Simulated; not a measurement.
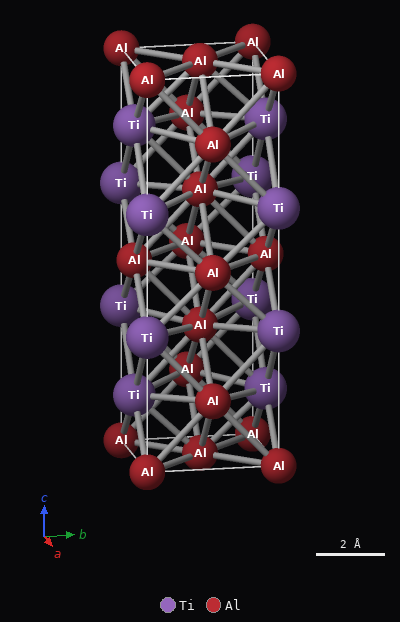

Fig. 1: The input geometry (ball-and-stick view of the cell of the calculation, seen slightly off an axis). An atom can appear more than once, as a periodic image. Near neighbours in the periodic cell (some may lie outside the picture): Ti has 10 Al at 2.72 to 2.87 Å and 2 Ti at 2.99 Å; Al has 8 Al at 2.80 to 2.88 Å and 4 Ti at 2.72 to 2.75 Å; Al has 6 Al at 2.71 to 2.88 Å and 6 Ti at 2.80 to 2.87 Å.

## TiAl2: single-point calculation

The run: single-point calculation of TiAl2 (Cmmm, 12 atoms in the cell). Method and program: DFT r2SCAN, scalar-relativistic, plane waves, PAW, no spin polarisation.

The structure derives from an entry of the Crystallography Open Database. It belongs to a series of runs on one base structure; here: the relaxed cell repeated 2 times.

**The input**
```yaml
crystal:
  lattice:
    - [-3.9133510124, 0.0, 0.0]
    - [0.0, 0.0, -3.992863481]
    - [0.0, -12.0678873827, 0.0]
  atoms:
    - { symbol: Ti, position: [0.0, 0.0, 0.6564175581] }
    - { symbol: Ti, position: [0.5, 0.0, 0.1564175581] }
    - { symbol: Ti, position: [0.0, 1.0, 0.3435824419] }
    - { symbol: Ti, position: [0.5, 1.0, 0.8435824419] }
    - { symbol: Al, position: [0.5, 1.0, 0.5] }
    - { symbol: Al, position: [1.0, 1.0, 0.0] }
    - { symbol: Al, position: [0.0, 0.5, 0.8274221863] }
    - { symbol: Al, position: [0.5, 0.5, 0.3274221863] }
    - { symbol: Al, position: [0.0, 0.5, 0.1725778137] }
    - { symbol: Al, position: [0.5, 0.5, 0.6725778137] }
    - { symbol: Al, position: [0.0, 0.5, 0.5] }
    - { symbol: Al, position: [0.5, 0.5, 0.0] }
basis:
  ecutwfc: 500
kpoints:
  mp_grid: { grid: [12, 12, 4] }
hamiltonian:
  xc: r2scan
scf:
  occupations: { method: gaussian, width: 0.15 }
output:
  forces: true
  stress: true
  eigenvalues: true
  write_density: true
  write_potential: true
  elf: true
  volumetric_format: npy
```

Hardware: 2 threads of Intel Xeon @ 2.50GHz (Skylake/Cascade Lake), 189 GiB of memory available, shared host.

Command:
```bash
dft run input.yaml --threads 2 --pin off --max-ram 5120MiB --backend cpu --events-out ev --progress --plain --runs-dir out
```

**What the program printed**
```
Engine: dft, x86_64-unknown-linux-gnu
Pseudopotentials: kind: paw
Pseudopotential: Ti, paw, valence charge 12, recommended cutoff 500 eV (meta_gga), Ti.paw
Pseudopotential: Al, paw, valence charge 3, recommended cutoff 500 eV (meta_gga), Al.paw
Functional definition: r2SCAN
  parameter k0 = 0.174
  parameter k1 = 0.065
  parameter a1 = 4.9479
  exchange = r2scan_x(k0 = k0, k1 = k1, a1 = a1)
  correlation = r2scan_c
Crystal: 12 atoms, lattice volume = 188.566 Å³
Basis set: ecut = 500 eV, 4777 PW (Γ), exchange–correlation on 120×120×360 points (64 copies of the dense FFT grid, shifted against one another)
Bands: 48, of which v1, the nominal top of the filled ones, is band 36 counted from 1 (35 counted from 0)
Symmetry: 16 space group operations
Space group: Cmmm (ITA 65), of the structure as read, at distance tolerance 5.7e-5 Å
k-points: 147 of 576
Non-local potential: Ti, projectors of the file, l = 0: 3, l = 1: 2, l = 2: 3, l = 3: 1
Non-local potential: Al, projectors of the file, l = 0: 2, l = 1: 2, l = 2: 1
PAW form: soft (Blöchl's): semilocal exchange-correlation on the pseudo side does not see the compensation charge
PAW frozen core: Ti, regenerated for the run's functional (the file was generated under x = pbe(κ = 0.804, μ = 0.2195149727645171), c = pbe(β = 0.06672455060314922))
PAW frozen core: Al, regenerated for the run's functional (the file was generated under x = pbe(κ = 0.804, μ = 0.2195149727645171), c = pbe(β = 0.06672455060314922))
PAW one-centre angular grid: Ti, 590 points (default); XC on 160 Gauss nodes
PAW one-centre angular grid: Al, 302 points (default); XC on 160 Gauss nodes
Initial density: superposition of atomic densities (neutral atoms: chi_scale 0, normalization atom), corrected by the library's trained network
Initial wavefunctions: pseudopotential atomic-orbital guess
Functional: x = r2scan, c = r2scan; τ floored in thin density (d = 2e-4 eV/Å³)
SCF iter   1: F=—  HF=-14346.311119 eV  |F-HF|=—  |Δ(HF+E_count)|=         —  Δρ=1.06e-2  dr2=2.12e-1  dr2_τ=9.44e-2  ethr=1.77e-3  ⟨swp⟩=7.1  Hψ=32274  notcnv=0
preconditioner: auto → Kerker (q_TF=auto, 2.324 Å⁻¹)  [metal: Δε(μ)=0.006 eV  Ē_g=5.223 eV  σ=0.150 eV  W_gap=0.02  n_scr=48 (ndim 8)  ℏωp=17.1 eV  f_vac=0.000  D(μ)=4.59/eV (n_scr^D=28)]
SCF iter   2: F=—  HF=-14346.470535 eV  |F-HF|=—  |Δ(HF+E_count)|=   1.59e-1  Δρ=3.65e-3  dr2=3.19e-2  dr2_τ=4.54e-3  ethr=2.95e-4  ⟨swp⟩=2.1  Hψ=14211  notcnv=0  defer=520
SCF iter   3: F=—  HF=-14346.469992 eV  |F-HF|=—  |Δ(HF+E_count)|=   5.43e-4  Δρ=2.20e-3  dr2=9.89e-3  dr2_τ=2.33e-4  ethr=4.43e-5  ⟨swp⟩=2.1  Hψ=7646  notcnv=0  defer=520
SCF iter   4: F=—  HF=-14346.469617 eV  |F-HF|=—  |Δ(HF+E_count)|=   3.75e-4  Δρ=3.01e-4  dr2=1.62e-4  dr2_τ=6.90e-6  ethr=1.37e-5  ⟨swp⟩=2.1  Hψ=9372  notcnv=0  defer=520
SCF iter   5: F=—  HF=-14346.469613 eV  |F-HF|=—  |Δ(HF+E_count)|=   4.20e-6  Δρ=5.54e-5  dr2=7.74e-6  dr2_τ=2.77e-7  ethr=2.26e-7  ⟨swp⟩=2.5  Hψ=10982  notcnv=0  defer=520
SCF iter   6: F=—  HF=-14346.469578 eV  |F-HF|=—  |Δ(HF+E_count)|=   3.50e-5  Δρ=1.18e-5  dr2=2.41e-7  dr2_τ=1.04e-8  ethr=1.08e-8  ⟨swp⟩=2.0  Hψ=9999  notcnv=0  defer=520
SCF iter   7: F=-14346.469578 eV  HF=-14346.469578 eV  |F-HF|=7.79e-9  |Δ(HF+E_count)|=   1.15e-7  Δρ=2.75e-6  dr2=1.22e-8  dr2_τ=8.74e-10  ethr=1.39e-10  ⟨swp⟩=14.0  Hψ=43348  notcnv=0
SCF 1 converged in 7 iterations: F = -14346.469578 eV  dr2 = 1.22e-8
  greatest PAW one-centre occupation: 1.001 electrons in one spin orbital (limit 2), on the Ti atom at site 3 (counted from 0), in its partial waves of l = 1
```

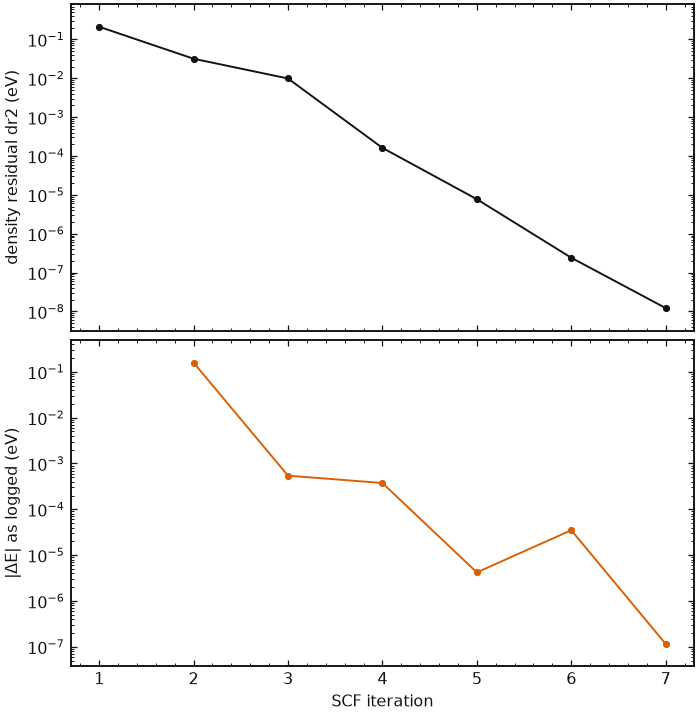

Fig. 2: Convergence of the self-consistent field: density residual dr2 and size of the energy change against the SCF iteration. The residual falls at every step.

```
SCF converged after 7 iterations
Free energy (F): -14346.469578 eV
Harris-Foulkes:  -14346.469578 eV  (|F-HF|=7.79e-9)
Internal energy: -14346.417749 eV  (E = F + TS)
E sigma→0 (E₀):  -14346.443664 eV
Entropy (-TS):   -0.051829 eV (-4.319 meV/atom)
Fermi energy:    10.472981 eV
--- Per-component energies (eV) ---
  E_band       = -689.138666
  E_kinetic    = 1285.760692
  E_local      = -4648.474318  (includes V_loc(G=0)·N_el)
  E_nonlocal   = 111.513742
  E_hartree    = 2027.797238
  E_xc         = -670.700156
  E_vxc        = -786.947570  (∫ρ·V_xc dr)
  E_paw        = -8015.776578  (= ΣΔE_a)
  E_vpaw       = -752.685329  (= ΣTr[D̂ρ^β])
  E_aug_tail   = 0.000364  (compensation charges beyond the density's cutoff)
  E_vtau       = 46.102301  (kinetic-family band-sum trace: ∫τ·v_τ [+ j·A + Jᵃ·Aᵃ] dr)
  E_ewald      = -4435.044042
  E_core_change = -1.494693  (= ΣΔE_core)
  E_smearing   = -0.051829  (= −TS)
  E_closure    = -0.000000  (closes the sum)
  Σ components = -14346.469578   (vs F -14346.469578, Δ=0.00e0)
--- Forces (eV/Å), atoms counted from 1 ---
  atom   1  Ti    -0.00000000    -0.00621990     0.00000000
  atom   2  Ti    -0.00000000    -0.00621990     0.00000000
  atom   3  Ti    -0.00000000     0.00621990    -0.00000000
  atom   4  Ti    -0.00000000     0.00621990    -0.00000000
  atom   5  Al     0.00000000     0.00000000     0.00000000
  atom   6  Al     0.00000000     0.00000000     0.00000000
  atom   7  Al     0.00000000    -0.00917175     0.00000000
  atom   8  Al     0.00000000    -0.00917175     0.00000000
  atom   9  Al     0.00000000     0.00917175     0.00000000
  atom  10  Al     0.00000000     0.00917175     0.00000000
  atom  11  Al    -0.00000000     0.00000000     0.00000000
  atom  12  Al    -0.00000000     0.00000000     0.00000000
  max |Σ_I F_I| component: 1.30e-18 eV/Å
--- Stress (GPa, compression-positive) ---
        0.015871       0.000000       0.000000
        0.000000       0.101242       0.000000
        0.000000       0.000000      -0.098320
  P = ⅓ Tr σ = 0.0063 GPa (0.063 kbar)
--- Band table (eV; the first three rows and the last of 147) ---
  k-point 0: bands = ["-48.6164", "-48.6155", "-48.5853", "-48.5844", "-23.9297", "-23.9283", "-23.8955", "-23.8940", "-23.8776", "-23.8595", "-23.8549", "-23.8535", "-23.7486", "-23.7472", "-23.7247", "-23.7062", "-0.2399", "0.4630", "1.4390", "4.0343", "4.1137", "7.4756", "8.1488", "8.2763", "8.2887", "8.3057", "8.4102", "8.5294", "8.6728", "8.6842", "9.0840", "9.6441", "9.6827", "9.8101", "9.8183", "9.9992", "10.7216", "10.8724", "11.0442", "11.2863", "11.5407", "11.6742", "11.6804", "11.6947", "11.7422", "12.0743", "12.5716", "13.4293"]
  k-point 1: bands = ["-48.6162", "-48.6156", "-48.5852", "-48.5845", "-23.9295", "-23.9285", "-23.8952", "-23.8942", "-23.8752", "-23.8625", "-23.8547", "-23.8537", "-23.7484", "-23.7474", "-23.7217", "-23.7086", "-0.1758", "0.2810", "1.7448", "3.1777", "5.0405", "6.9682", "8.0604", "8.1396", "8.2944", "8.3889", "8.5484", "8.6495", "8.6905", "8.8087", "9.1362", "9.6493", "9.6767", "9.8129", "9.8192", "9.9289", "10.7399", "10.8452", "11.1242", "11.3400", "11.5751", "11.5753", "11.6184", "11.6765", "11.7163", "12.0388", "12.6687", "13.4972"]
  k-point 2: bands = ["-48.6159", "-48.6159", "-48.5849", "-48.5849", "-23.9290", "-23.9290", "-23.8947", "-23.8947", "-23.8691", "-23.8691", "-23.8542", "-23.8542", "-23.7479", "-23.7479", "-23.7149", "-23.7149", "0.0096", "0.0096", "2.3852", "2.3852", "6.0335", "6.0335", "8.0948", "8.0948", "8.3400", "8.3400", "8.5969", "8.5969", "8.7620", "8.7620", "9.6157", "9.6157", "9.6626", "9.6626", "9.8178", "9.8178", "10.7884", "10.7884", "11.3321", "11.3321", "11.4751", "11.4751", "11.6498", "11.6498", "11.8119", "11.8119", "13.0899", "13.0899"]
  k-point 146: bands = ["-48.5991", "-48.5991", "-48.5984", "-48.5984", "-23.9292", "-23.9292", "-23.9270", "-23.9270", "-23.8890", "-23.8890", "-23.8838", "-23.8838", "-23.7271", "-23.7271", "-23.7179", "-23.7179", "3.7208", "3.7208", "4.4840", "4.4840", "4.8923", "4.8923", "5.3726", "5.3726", "5.9040", "5.9040", "6.5273", "6.5273", "7.7170", "7.7170", "8.5378", "8.5378", "8.8458", "8.8458", "9.2407", "9.2407", "9.8039", "9.8039", "11.8981", "11.8981", "11.9133", "11.9133", "11.9369", "11.9369", "12.3085", "12.3085", "12.3202", "12.3202"]
```

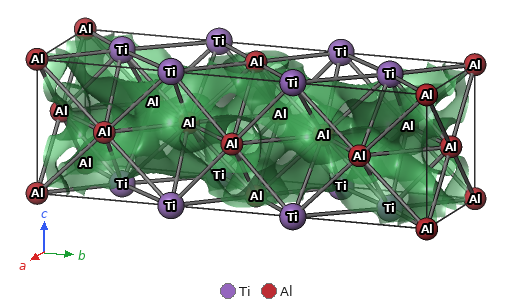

Fig. 3: Isosurface of the electron localisation function at 0.55 (green), seen slightly off an axis. Core shells and regions of very low density are left out. Sticks mark near contacts. The outline is the cell set on symmetry axes. Values along the shortest contacts: Al–Al (2.71 Å): the ELF peaks at about 0.70 between the atoms. In a PAW calculation such maps are meaningful between the atoms, not at the nuclei.

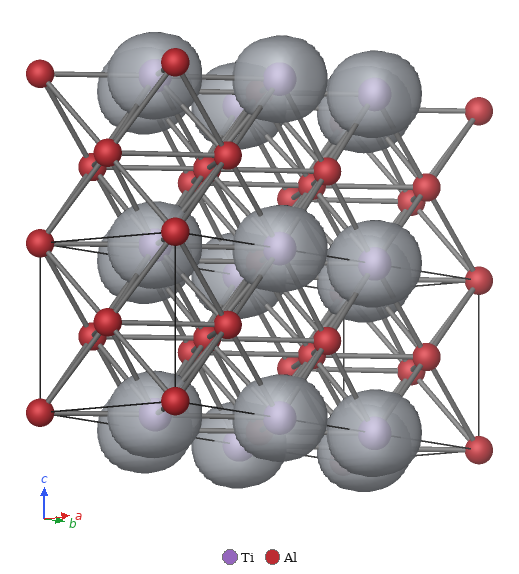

Fig. 4: Isosurface of the valence pseudo-density at 0.3 e/Å³ (grey), seen at an oblique angle. Sticks mark near contacts. The outline is the cell set on symmetry axes. At this value the density breaks into separate islands; it holds about 55 % of the electrons treated as valence (semicore included). It is pinched off along the Al–Al (2.71 Å), Ti–Al (2.72 Å), Ti–Ti (2.99 Å) and Al–Al (2.80 Å) contacts. On the grid the lowest density along these lines, outside the cores, is 0.24 e/Å³ (Al–Al, 2.71 Å), 0.23 e/Å³ (Ti–Al, 2.72 Å), 0.2 e/Å³ (Ti–Ti, 2.99 Å) and 0.23 e/Å³ (Al–Al, 2.80 Å).

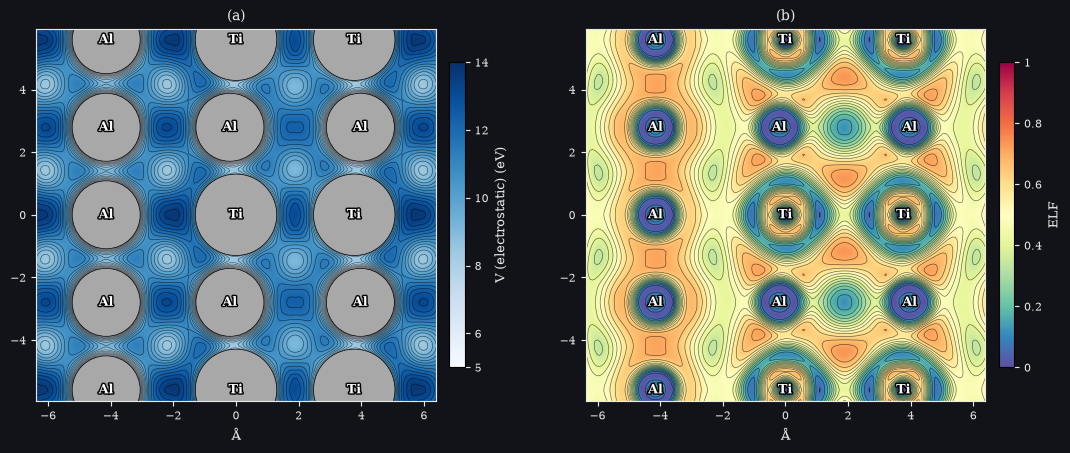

Fig. 5: (a) electrostatic potential (local pseudopotential plus Hartree) felt by an electron; (b) ELF on the (101) plane of the conventional cell. Grey discs, where drawn, cover atomic cores. Al–Al (2.80 Å): the ELF peaks at about 0.70 between the atoms. Ti–Al (2.80 Å): the ELF is about 0.35 at the midpoint, as expected for metallic bonding. The strong features right at Ti lie inside the PAW spheres (semicore, d or f shells) and say nothing about bonding. Outside the cores the potential energy rises away from the atoms and is highest about 2.0 Å from the nearest atoms; outside the discs it spans about 8 eV, and its zero is arbitrary.

**Summary**

| quantity | value |
| --- | --- |
| outcome | converged |
| space group (tolerance 0.01 Å) | Cmmm (65) |
| electrons treated | 72 |
| free energy | −14346.4696 eV |
| Fermi energy | 10.473 eV |
| gap on the k-point mesh | none (metallic) |
| pressure | 0.01 GPa |
| largest force (length of the vector) | 0.009 eV/Å |
| wall time | 2.6 min (CPU time 5.1 min) |
| peak memory | 1.6 GiB |
